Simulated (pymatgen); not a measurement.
# FeRh₂S₄: X-ray and neutron lines compared

FeRh₂S₄ (space group Fd3̄m, No. 227), with a = 9.914 Å (computed by DFT). The two patterns below are simulations from the same structure, for Cu Kα₁ radiation (1.5406 Å) and neutrons of 2.41 Å (without magnetic scattering). The axis d doesn’t depend on the wavelength, so lines of the same planes stand at the same place.

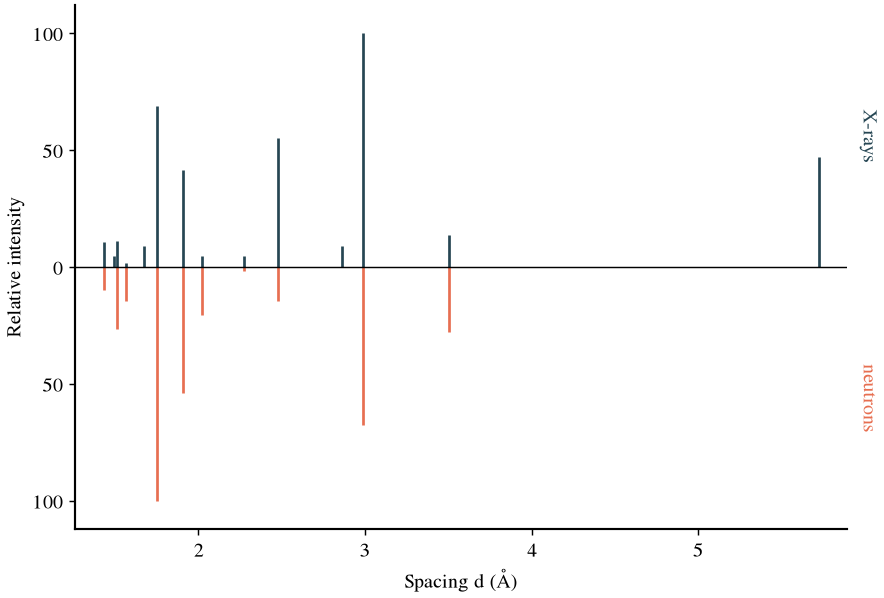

In the range that both cover, (311) (d = 2.989 Å) is the strongest line with X-rays and (440) (d = 1.752 Å) with neutrons. (440) goes from 69 % with X-rays to 100 % with neutrons. (400) goes from 55 % with X-rays to 15 % with neutrons. X-rays scatter from electrons, so Rh with 45 of them outweighs S with 16, and the atoms' scattering falls off towards small d. Neutrons scatter from nuclei, without such a fall-off, and with scattering lengths that have nothing to do with the number of electrons: 5.9 fm for Rh, 9.4 fm for Fe and 2.8 fm for S. The X-ray pattern was computed with B factors of 0.6 to 0.8 Å², the neutron pattern with the atoms at rest. Both patterns are scaled to their strongest line in the range shown; lines under about 1 % are missing. The structure is taken as given: this run doesn't tell whether it is the form that the compound takes at room conditions.

What the underlying runs cost (pymatgen, FeRh2S4), all on 1 thread of Arm Neoverse V1, shared host:

| run | wall time |
| --- | --- |
| X-ray powder pattern | 1.5 s |
| neutron powder pattern | 1.5 s |
